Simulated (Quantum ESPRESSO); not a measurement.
## Osmium (P6_3/mmc): phonons by level of theory

Aim: how far do the phonons of Osmium (P6_3/mmc) hang on the functional and the potentials?

Calculated with Quantum ESPRESSO 7.5; DFT LDA, scalar-relativistic, plane waves, JTH PAW pseudopotentials.

### 1. Set-up

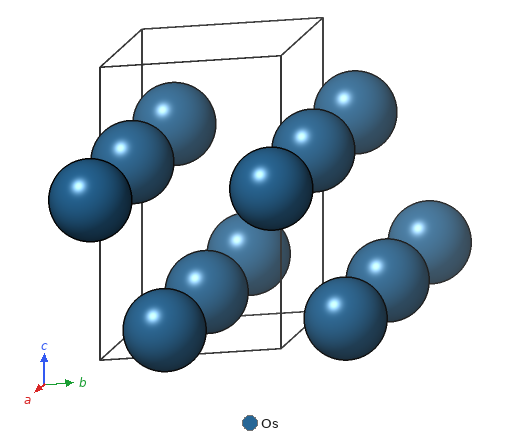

Start, viewed slightly off an axis; osmium blue. 3×2×1 cells are drawn.

Coordinates:

```
CELL_PARAMETERS angstrom
2.73410 0.00000 0.00000
-1.36705 2.36780 0.00000
0.00000 0.00000 4.31970
ATOMIC_POSITIONS crystal
Os 0.33333 0.66667 0.25000
Os 0.66667 0.33333 0.75000
```

### 2. A probe with smearing

A cheap run with smearing and empty bands tells whether the crystal has a gap, which decides between fixed occupations and smearing later on.

The input, probe.in:

```
&CONTROL
  calculation = 'scf'
  prefix      = 'x'
  outdir      = './tmp'
  pseudo_dir  = './pseudo'
  tprnfor     = .true.
  tstress     = .true.
  verbosity   = 'high'
/
&SYSTEM
  ibrav       = 4
  celldm(1)   = 5.1667002
  celldm(3)   = 1.5799349
  nat         = 2
  ntyp        = 1
  ecutwfc     = 40.0
  ecutrho     = 200.0
  occupations = 'smearing'
  smearing    = 'gaussian'
  degauss     = 0.01
/
&ELECTRONS
  conv_thr         = 1.0d-07
  mixing_beta      = 0.7
  electron_maxstep = 100
/
ATOMIC_SPECIES
 Os    190.2300  Os.upf
ATOMIC_POSITIONS crystal
 Os     0.333333330   0.666666670   0.250000000
 Os     0.666666670   0.333333330   0.750000000
K_POINTS automatic
 9 9 4 0 0 0
```

Run with:

```console
> OMP_NUM_THREADS=1 mpirun -n 8 pw.x -nk 8 -in probe.in > probe.out
```

Log:

```text
[banners, grids, parts of the stress and lines that vanish by symmetry left out]
Program PWSCF v.7.5
     file Os.upf: wavefunction(s)  6S 0S 0P 0P 5D 0D renormalized

[...]
kinetic-energy cutoff     =      40.0000  Ry
     charge density cutoff     =     200.0000  Ry
     scf convergence threshold =      1.0E-07
[...]
Exchange-correlation= SLA PW NOGX NOGC
                           (   1   4   0   0   0   0   0)
[...]
24 Sym. Ops., with inversion, found (12 have fractional translation)
[...]
(     0          1          0      )
                  (     0          0          1      )
[...]
(  0.0000000  1.0000000  0.0000000 )
                  (  0.0000000  0.0000000  1.0000000 )
[...]
(     0         -1          0      )       (  0.0000000 )
[...]
(  0.0000000  0.0000000  1.0000000 )
[...]
(    -1          0          0      )
                  (     0          0          1      )
[...]
( -0.8660254 -0.5000000  0.0000000 )
                  (  0.0000000  0.0000000  1.0000000 )
[...]
number of k points=    36  Gaussian smearing, width (Ry)=  0.0100
[...]
End of self-consistent calculation
[...]
the Fermi energy is    19.0365 ev
!    total energy              =   -1356.33115858 Ry
[...]
convergence has been achieved in   5 iterations
[...]
atom    1 type  1   force =     0.00000000   -0.00000000    0.00000000
     atom    2 type  1   force =    -0.00000000    0.00000000    0.00000000
[...]
Total force =     0.000000     Total SCF correction =     0.000000
[...]
total   stress  (Ry/bohr**3)                   (kbar)     P=      -87.85
[...]
XML data file, charge density, pseudopotentials, collected wavefunctions

   JOB DONE.
```

Elapsed: 2 s, on 8 MPI ranks of Intel Xeon 6975P-C (Granite Rapids), shared host.

Numbers from this step:

```yaml
volume_per_atom: 13.98 Å³
pressure: -8.785 GPa
gap_on_the_k_mesh: 0 eV
```

No gap opens on this mesh, so smearing is kept; the start stands at -8.8 GPa.

### 3. Relaxing the cell and atoms

The relaxation runs at a cutoff a fifth above that of the response, since stress converges more slowly with the basis than frequencies do. Forces and stress are brought to rest with tight thresholds.

The input, relax.in:

```
&CONTROL
  calculation   = 'vc-relax'
  prefix        = 'x'
  outdir        = './tmp'
  pseudo_dir    = './pseudo'
  tprnfor       = .true.
  tstress       = .true.
  forc_conv_thr = 2.0d-05
  etot_conv_thr = 1.0d-07
  nstep         = 40
/
&SYSTEM
  ibrav       = 4
  celldm(1)   = 5.1667002
  celldm(3)   = 1.5799349
  nat         = 2
  ntyp        = 1
  ecutwfc     = 48
  ecutrho     = 240.0
  occupations = 'smearing'
  smearing    = 'mv'
  degauss     = 0.02
/
&ELECTRONS
  conv_thr         = 1.0d-11
  mixing_beta      = 0.7
  electron_maxstep = 100
/
&IONS
/
&CELL
  press_conv_thr = 0.2
/
ATOMIC_SPECIES
 Os    190.2300  Os.upf
ATOMIC_POSITIONS crystal
 Os     0.333333330   0.666666670   0.250000000
 Os     0.666666670   0.333333330   0.750000000
K_POINTS automatic
 15 15 8 0 0 0
```

Run with:

```console
> OMP_NUM_THREADS=1 mpirun -n 8 pw.x -nk 8 -in relax.in > relax.out
```

Log:

```text
[banners, grids, parts of the stress and lines that vanish by symmetry left out]
[banner, memory and clock lines left out]
Program PWSCF v.7.5

[...]
kinetic-energy cutoff     =      48.0000  Ry
     charge density cutoff     =     240.0000  Ry
     scf convergence threshold =      1.0E-11
[...]
energy convergence thresh.=      1.0E-07
     force convergence thresh. =      2.0E-05
     press convergence thresh. =      2.0E-01
     Exchange-correlation= SLA PW NOGX NOGC
                           (   1   4   0   0   0   0   0)
[...]
24 Sym. Ops., with inversion, found (12 have fractional translation)
[...]
number of k points=   135  Marzari-Vanderbilt smearing, width (Ry)=  0.0200
[...]
End of self-consistent calculation
[...]
the Fermi energy is    18.9051 ev
!    total energy              =   -1356.33008303 Ry
[...]
convergence has been achieved in   8 iterations
[...]
atom    1 type  1   force =    -0.00000000    0.00000000    0.00000000
     atom    2 type  1   force =     0.00000000   -0.00000000    0.00000000
     Total force =     0.000000     Total SCF correction =     0.000000
[...]
total   stress  (Ry/bohr**3)                   (kbar)     P=      -86.95
[...]
number of bfgs steps    =   0
[...]
CELL_PARAMETERS (alat=  5.16670020)
[...]
ATOMIC_POSITIONS (crystal)
Os               0.3333333300        0.6666666700        0.2500000000
Os               0.6666666700        0.3333333300        0.7500000000
[...]
New effective cutoffs (rho, wfc):  246.98   49.50
[...]
End of self-consistent calculation
[...]
the Fermi energy is    20.0416 ev
!    total energy              =   -1356.32942097 Ry
[...]
convergence has been achieved in  10 iterations
[...]
atom    1 type  1   force =     0.00000000    0.00000000    0.00000000
     atom    2 type  1   force =    -0.00000000   -0.00000000    0.00000000
     Total force =     0.000000     Total SCF correction =     0.000000
[...]
total   stress  (Ry/bohr**3)                   (kbar)     P=      119.33
[...]
number of bfgs steps    =   1
[...]
CELL_PARAMETERS (alat=  5.16670020)
[...]
ATOMIC_POSITIONS (crystal)
Os               0.3333333300        0.6666666700        0.2500000000
Os               0.6666666700        0.3333333300        0.7500000000
[...]
New effective cutoffs (rho, wfc):  242.76   48.65
[...]
End of self-consistent calculation
[...]
the Fermi energy is    19.3984 ev
!    total energy              =   -1356.33120893 Ry
[...]
convergence has been achieved in   9 iterations
[...]
atom    1 type  1   force =     0.00000000   -0.00000000    0.00000000
     atom    2 type  1   force =    -0.00000000   -0.00000000    0.00000000
     Total force =     0.000000     Total SCF correction =     0.000000
[...]
total   stress  (Ry/bohr**3)                   (kbar)     P=       -1.77
[...]
number of bfgs steps    =   1
[...]
CELL_PARAMETERS (alat=  5.16670020)
[...]
ATOMIC_POSITIONS (crystal)
[...]
New effective cutoffs (rho, wfc):  242.68   48.65
[...]
End of self-consistent calculation
[...]
the Fermi energy is    19.4092 ev
!    total energy              =   -1356.33121014 Ry
[...]
convergence has been achieved in   7 iterations
[...]
atom    1 type  1   force =     0.00000000   -0.00000000    0.00000000
     atom    2 type  1   force =    -0.00000000   -0.00000000    0.00000000
     Total force =     0.000000     Total SCF correction =     0.000000
[...]
total   stress  (Ry/bohr**3)                   (kbar)     P=        0.07
[...]
number of bfgs steps    =   2
[...]
small trust_radius: resetting bfgs history
[...]
CELL_PARAMETERS (alat=  5.16670020)
[...]
ATOMIC_POSITIONS (crystal)
[...]
New effective cutoffs (rho, wfc):  242.68   48.65
[...]
End of self-consistent calculation
[...]
the Fermi energy is    19.4083 ev
!    total energy              =   -1356.33121014 Ry
[...]
convergence has been achieved in   6 iterations
[...]
atom    1 type  1   force =     0.00000000    0.00000000    0.00000000
     atom    2 type  1   force =     0.00000000    0.00000000    0.00000000
     Total force =     0.000000     Total SCF correction =     0.000000
[...]
total   stress  (Ry/bohr**3)                   (kbar)     P=       -0.09
[...]
bfgs converged in   5 scf cycles and   3 bfgs steps
[...]
End of BFGS Geometry Optimization
     Final enthalpy           =   -1356.3312101384 Ry
     File ./tmp/x.bfgs deleted, as requested
[...]
CELL_PARAMETERS (alat=  5.16670020)
[...]
ATOMIC_POSITIONS (crystal)
Os               0.3333333300        0.6666666700        0.2500000000
Os               0.6666666700        0.3333333300        0.7500000000
[...]
Final scf calculation at the relaxed structure.
[...]
kinetic-energy cutoff     =      48.0000  Ry
     charge density cutoff     =     240.0000  Ry
     scf convergence threshold =      1.0E-13
[...]
press convergence thresh. =      2.0E-01
     Exchange-correlation= SLA PW NOGX NOGC
                           (   1   4   0   0   0   0   0)
[...]
24 Sym. Ops., with inversion, found (12 have fractional translation)
[...]
number of k points=   135  Marzari-Vanderbilt smearing, width (Ry)=  0.0200
[...]
End of self-consistent calculation
[...]
the Fermi energy is    19.4083 ev
!    total energy              =   -1356.33120934 Ry
[...]
convergence has been achieved in  10 iterations
[...]
atom    1 type  1   force =     0.00000000    0.00000000    0.00000000
     atom    2 type  1   force =    -0.00000000   -0.00000000   -0.00000000
     Total force =     0.000000     Total SCF correction =     0.000000
[...]
total   stress  (Ry/bohr**3)                   (kbar)     P=       -0.10
[...]
XML data file, charge density, pseudopotentials, collected wavefunctions
```

Wall time 14 s (8 MPI ranks).

The steps of the relaxation:

```tsv
step	energy less that of the first step (eV)	largest force (eV/Å)	pressure (GPa)	volume (Å³)
1	0.0000	0.0000	-8.70	27.96
2	0.0090	0.0000	11.93	26.74
3	-0.0153	0.0000	-0.18	27.42
4	-0.0153	0.0000	0.01	27.41
5	-0.0153	0.0000	-0.01	27.41
6	-0.0153	0.0000	-0.01	27.41
```

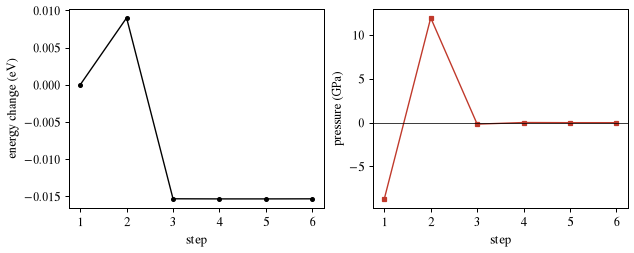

Energy and pressure along the relaxation.

```tsv
conventional cell, symmetrised	before	after	change
a (Å)	2.734	2.716	-0.7 %
b (Å)	2.734	2.716	-0.7 %
c (Å)	4.320	4.291	-0.7 %
volume (Å³/atom)	13.98	13.71	-2.0 %
```

Final coordinates:

```cif
data_structure
_symmetry_space_group_name_H-M 'P 1'
_symmetry_Int_Tables_number 1
_cell_length_a 2.7158
_cell_length_b 2.7158
_cell_length_c 4.2915
_cell_angle_alpha 90.000
_cell_angle_beta 90.000
_cell_angle_gamma 120.000
_cell_volume 27.41
loop_
_atom_site_label
_atom_site_type_symbol
_atom_site_fract_x
_atom_site_fract_y
_atom_site_fract_z
_atom_site_occupancy
Os1 Os 0.33333 0.66667 0.25000 1
Os2 Os 0.66667 0.33333 0.75000 1
```

The last row of the table of steps is pw.x's closing run on a basis chosen anew for the final cell, so its energy can jump.

This step gave:

| Quantity | Value |
| --- | --- |
| volume per atom | 13.71 Å³ |
| pressure | -0.01 GPa |

The volume changes by -2.0 % from the cell with which this run began.

### 4. Ground state

Perturbation theory inherits every error of the wavefunctions, so the threshold is set near the limit of the arithmetic. Smearing stays on, as the first look found no gap above 0.3 eV.

The input, scf.in:

```
&CONTROL
  calculation = 'scf'
  prefix      = 'x'
  outdir      = './tmp'
  pseudo_dir  = './pseudo'
  tprnfor     = .true.
  tstress     = .true.
/
&SYSTEM
  ibrav       = 4
  celldm(1)   = 5.13206164
  celldm(3)   = 1.58020856
  nat         = 2
  ntyp        = 1
  ecutwfc     = 40.0
  ecutrho     = 200.0
  occupations = 'smearing'
  smearing    = 'mv'
  degauss     = 0.02
/
&ELECTRONS
  conv_thr         = 1.0d-12
  mixing_beta      = 0.7
  electron_maxstep = 100
/
ATOMIC_SPECIES
 Os    190.2300  Os.upf
ATOMIC_POSITIONS crystal
 Os     0.333333333   0.666666667   0.250000000
 Os     0.666666667   0.333333333   0.750000000
K_POINTS automatic
 15 15 8 0 0 0
```

Run with:

```console
> OMP_NUM_THREADS=1 mpirun -n 8 pw.x -nk 8 -in scf.in > scf.out
```

Log:

```text
[banners, grids, parts of the stress and lines that vanish by symmetry left out]
[banner, memory and clock lines left out]
Program PWSCF v.7.5

[...]
kinetic-energy cutoff     =      40.0000  Ry
     charge density cutoff     =     200.0000  Ry
     scf convergence threshold =      1.0E-12
[...]
Exchange-correlation= SLA PW NOGX NOGC
                           (   1   4   0   0   0   0   0)
[...]
24 Sym. Ops., with inversion, found (12 have fractional translation)
[...]
number of k points=   135  Marzari-Vanderbilt smearing, width (Ry)=  0.0200
[...]
End of self-consistent calculation
[...]
the Fermi energy is    19.4085 ev
!    total energy              =   -1356.33103474 Ry
[...]
convergence has been achieved in   9 iterations
[...]
atom    1 type  1   force =     0.00000000    0.00000000    0.00000000
     atom    2 type  1   force =     0.00000000   -0.00000000    0.00000000
     Total force =     0.000000     Total SCF correction =     0.000000
[...]
total   stress  (Ry/bohr**3)                   (kbar)     P=       -0.98
[...]
XML data file, charge density, pseudopotentials, collected wavefunctions
```

It took 3.3 s on 8 MPI ranks.

Read from the output:

```yaml
pressure: -0.09833 GPa
```

The cell stands at -0.098 GPa, close enough for phonons.

### 5. Linear response at Γ

At q = 0 one unit cell holds all displacements; symmetry groups them into irreducible representations that are solved one by one. With smeared occupations no response to a homogeneous field can be asked.

The input, ph.in:

```
phonons
&INPUTPH
  prefix       = 'x'
  outdir       = './tmp'
  fildyn       = 'g.dyn'
  tr2_ph       = 1.0d-18
  alpha_mix(1) = 0.4
  nmix_ph      = 8
/
0.000000000000 0.000000000000 0.000000000000
```

Run with:

```console
> OMP_NUM_THREADS=1 mpirun -n 8 ph.x -nk 8 -in ph.in > ph.out
```

Log:

```text
[banners, grids, parts of the stress and lines that vanish by symmetry left out]
[banner, memory and clock lines left out]
Program PHONON v.7.5

     ./tmp/x.save/

     file Os.upf: wavefunction(s)  6S 0S 0P 0P 5D 0D renormalized

     IMPORTANT: XC functional enforced from input :
     Exchange-correlation= PW
                           (   1   4   0   0   0   0   0)
     Any further DFT definition will be discarded
     Please, verify this is what you really want

     G-vector sticks info

     Reading collected, re-writing distributed wavefunctions in ./tmp/

     Number and degeneracy of irreps per q-point
       N         xq(1)         xq(2)         xq(3)   N irreps
       1   0.000000000   0.000000000   0.000000000       4
        1   2   1   2

     Calculation of q =    0.0000000   0.0000000   0.0000000

     phonons

     bravais-lattice index     =            4
     lattice parameter (alat)  =       5.1321  a.u.
     unit-cell volume          =     184.9782 (a.u.)^3
     number of atoms/cell      =            2
     number of atomic types    =            1
     kinetic-energy cut-off    =      40.0000  Ry
     charge density cut-off    =     200.0000  Ry
     convergence threshold     =      1.0E-18
     beta                      =       0.4000
     number of iterations used =            8
     Exchange-correlation= PW
                           (   1   4   0   0   0   0   0)

     celldm(1)=    5.13206  celldm(2)=    0.00000  celldm(3)=    1.58021
     celldm(4)=    0.00000  celldm(5)=    0.00000  celldm(6)=    0.00000

     crystal axes: (cart. coord. in units of alat)
               a(1) = (  1.0000  0.0000  0.0000 )
               a(2) = ( -0.5000  0.8660  0.0000 )
               a(3) = (  0.0000  0.0000  1.5802 )

     reciprocal axes: (cart. coord. in units 2 pi/alat)
               b(1) = (  1.0000  0.5774 -0.0000 )
               b(2) = (  0.0000  1.1547  0.0000 )
               b(3) = (  0.0000 -0.0000  0.6328 )

     Atoms inside the unit cell:

     Cartesian axes

     site n.  atom      mass           positions (alat units)
        1  Os    190.2300   tau(    1) = (   -0.00000    0.57735    0.39505  )
        2  Os    190.2300   tau(    2) = (    0.50000    0.28868    1.18516  )

     Computing dynamical matrix for
                    q = (   0.0000000   0.0000000   0.0000000 )

     25 Sym.Ops. (with q -> -q+G )

     G cutoff =  133.4302  (   8875 G-vectors)     FFT grid: ( 24, 24, 40)
     G cutoff =  106.7441  (   6327 G-vectors)  smooth grid: ( 24, 24, 36)

     number of k points=   135  Marzari-Vanderbilt smearing, width (Ry)=  0.0200

     PseudoPot. # 1 for Os read from file:
     ./pseudo/Os.upf
     Pseudo is Projector augmented-wave + core cor, Zval =  8.0
     Shape of augmentation charge: SINC**2
     Using radial grid of 1124 points,  6 beta functions with:
                l(1) =   0
                l(2) =   0
                l(3) =   1
                l(4) =   1
                l(5) =   2
                l(6) =   2
     Q(r) pseudized with 0 coefficients

     Mode symmetry, D_6h(6/mmm) point group:

     Atomic displacements:
     There are    4 irreducible representations

     Representation     1      1 modes -  To be done

     Representation     2      2 modes -  To be done

     Representation     3      1 modes -  To be done

     Representation     4      2 modes -  To be done

     Alpha used in Ewald sum =   2.0000

     Representation #   1 mode #   1

     Self-consistent Calculation
      iter #   1   av.it.:   7.3
      thresh= 1.000E-02 alpha_mix =  0.400 |ddv_scf|^2 =  2.179E-04
      iter #   2   av.it.:   9.4
      thresh= 1.476E-03 alpha_mix =  0.400 |ddv_scf|^2 =  6.214E-06
      iter #   3   av.it.:   9.3
      thresh= 2.493E-04 alpha_mix =  0.400 |ddv_scf|^2 =  2.915E-09
      iter #   4   av.it.:   9.6
      thresh= 5.399E-06 alpha_mix =  0.400 |ddv_scf|^2 =  2.363E-10
      iter #   5   av.it.:   9.7
      thresh= 1.537E-06 alpha_mix =  0.400 |ddv_scf|^2 =  2.810E-12
      iter #   6   av.it.:  10.3
      thresh= 1.676E-07 alpha_mix =  0.400 |ddv_scf|^2 =  9.058E-15
      iter #   7   av.it.:   9.4
      thresh= 9.517E-09 alpha_mix =  0.400 |ddv_scf|^2 =  2.327E-15
      iter #   8   av.it.:   9.9
      thresh= 4.823E-09 alpha_mix =  0.400 |ddv_scf|^2 =  9.102E-18
      iter #   9   av.it.:  10.1
      thresh= 3.017E-10 alpha_mix =  0.400 |ddv_scf|^2 =  5.689E-20

     End of self-consistent calculation

     Convergence has been achieved

     Representation #   2 modes #   2   3

     Self-consistent Calculation
      iter #   1   av.it.:   6.6
      thresh= 1.000E-02 alpha_mix =  0.400 |ddv_scf|^2 =  2.419E-07
      iter #   2   av.it.:  10.9
      thresh= 4.918E-05 alpha_mix =  0.400 |ddv_scf|^2 =  4.477E-08
      iter #   3   av.it.:  11.3
      thresh= 2.116E-05 alpha_mix =  0.400 |ddv_scf|^2 =  1.427E-10
      iter #   4   av.it.:  11.5
      thresh= 1.194E-06 alpha_mix =  0.400 |ddv_scf|^2 =  6.877E-12
      iter #   5   av.it.:  10.1
      thresh= 2.622E-07 alpha_mix =  0.400 |ddv_scf|^2 =  6.124E-13
[...]
End of self-consistent calculation

     Convergence has been achieved

     Representation #   3 mode #   4

     Self-consistent Calculation
[...]
End of self-consistent calculation

     Convergence has been achieved

     Representation #   4 modes #   5   6

     Self-consistent Calculation
[...]
iter #   2   av.it.:  10.6
      thresh= 3.297E-05 alpha_mix =  0.400 |ddv_scf|^2 =  2.363E-08
      iter #   3   av.it.:  11.0
      thresh= 1.537E-05 alpha_mix =  0.400 |ddv_scf|^2 =  1.172E-10
      iter #   4   av.it.:  11.7
      thresh= 1.082E-06 alpha_mix =  0.400 |ddv_scf|^2 =  3.846E-12
      iter #   5   av.it.:  11.0
      thresh= 1.961E-07 alpha_mix =  0.400 |ddv_scf|^2 =  8.348E-13
      iter #   6   av.it.:  10.6
      thresh= 9.137E-08 alpha_mix =  0.400 |ddv_scf|^2 =  3.493E-16
      iter #   7   av.it.:  11.0
      thresh= 1.869E-09 alpha_mix =  0.400 |ddv_scf|^2 =  4.156E-17
      iter #   8   av.it.:  11.1
      thresh= 6.447E-10 alpha_mix =  0.400 |ddv_scf|^2 =  6.868E-20

     End of self-consistent calculation

     Convergence has been achieved

     Number of q in the star =    1
     List of q in the star:
          1   0.000000000   0.000000000   0.000000000

     Diagonalizing the dynamical matrix

     q = (    0.000000000   0.000000000   0.000000000 )

 **************************************************************************
     freq (    1) =      -0.018340 [THz] =      -0.611747 [cm-1]
     freq (    2) =      -0.018340 [THz] =      -0.611747 [cm-1]
     freq (    3) =      -0.018117 [THz] =      -0.604316 [cm-1]
     freq (    4) =       5.063445 [THz] =     168.898342 [cm-1]
     freq (    5) =       5.063445 [THz] =     168.898342 [cm-1]
     freq (    6) =       6.900179 [THz] =     230.165187 [cm-1]
 **************************************************************************

     Mode symmetry, D_6h(6/mmm) point group:

     freq (   1-   1) =         -0.6  [cm-1]   --> A_2u            I
     freq (   2-   3) =         -0.6  [cm-1]   --> E_1u            I
     freq (   4-   5) =        168.9  [cm-1]   --> E_2g            R
     freq (   6-   6) =        230.2  [cm-1]   --> B_1g
```

Run time: 23 s. Hardware: 8 MPI ranks; 3 min of CPU time.

Read from the output:

```yaml
largest_acoustic_frequency_at_the_zone_centre_before_the_sum_rule: -0.61 cm⁻¹
highest_optical_zone_centre_mode_no_lo_to_term: 230.2 cm⁻¹
lowest_optical_zone_centre_mode: 168.9 cm⁻¹
```

The acoustic modes at Γ come out as far as 0.6 cm⁻¹ from zero, where they should vanish, a small numerical error.

(Continued in part 2 of 6.)

[Host names and launcher messages were left out of these logs when they were recorded.]

[Logs are printed without paths, hosts, clocks, repeated set-up lines and the standing remarks that a program may print on its own settings, such as how far it seeks lower states.]

[Hosts, paths, dates, database ids (printed as entryN), source tags and the programs' standing remarks are cut or masked in the printed files.]
